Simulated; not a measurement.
# Band structure of WSe₂

A single layer of WSe₂ with a hexagonal cell, 3.4 Å from its lowest to its highest nuclei, with a = 3.290 Å in the plane. The plot shows bands computed with PBE and spin–orbit coupling (a plane-wave cutoff of 420 eV and 18 × 18 × 1 k-points). Dots are the computed points. Zero is the top of the valence band.

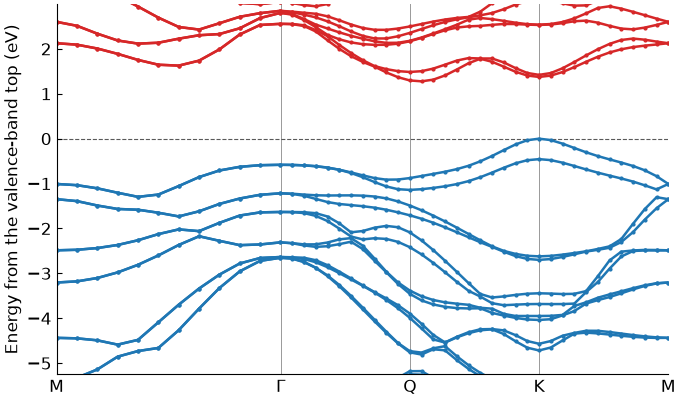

**Where on the path is the highest filled state?** At K.

**Where is the bottom of the conduction band?** Between Q and K (about 9 % of the way from Q).

**Is the gap on this path direct, and how large is it?** Indirect, 1.28 eV; the smallest vertical gap is 1.38 eV.

Gaps from PBE tend to fall short of measured ones, often by a third or more.

Measured cost: 32 s on 4 threads of Intel Xeon at 2.60GHz (Ice Lake), shared host (SCF and bands, PBE, spin-orbit, WSe2, 3 atoms, k-mesh 18×18×1, cutoff 420 eV).
